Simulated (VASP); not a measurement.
# Infrared lines of WSe₂

WSe₂, hexagonal, space group P6₃/mmc (No. 194), with a = 3.268 Å and c = 13.211 Å. Zone-centre modes computed with PBEsol in VASP, at the computed lattice constants. Each line is drawn with a width of 6 cm⁻¹, chosen for the plot; the lines are those of transverse modes, and the longitudinal ones of polar modes lie higher.

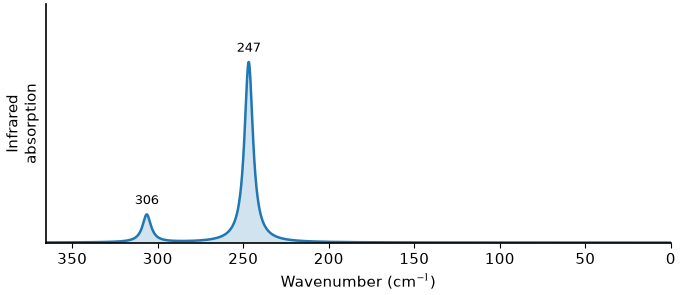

Of the 18 modes at the zone centre three are acoustic. The other 15 lie at ten frequencies. The strongest infrared line is the one at 246.8 cm⁻¹.

| frequency (cm⁻¹) | modes | infrared (strongest = 100) |
| --- | --- | --- |
| 19.4 | 2 | 0 |
| 26.5 | 1 | 0 |
| 173.8 | 2 | 0 |
| 175.1 | 2 | 0 |
| 246.8 | 2 | 100 |
| 246.8 | 2 | 0 |
| 249.9 | 1 | 0 |
| 250.6 | 1 | 0 |
| 306.4 | 1 | 15 |
| 308.1 | 1 | 0 |

Its layers are held together partly by dispersion forces, which PBEsol leaves out, so spacings and soft modes between them are uncertain.

The run (VASP, DFPT phonons and dielectric response, PBEsol, WSe2, 6 atoms, k-mesh 8×8×2, cutoff 450 eV) took 8.1 min on 4 MPI ranks of AMD EPYC 7R43 (Zen 3), shared host.
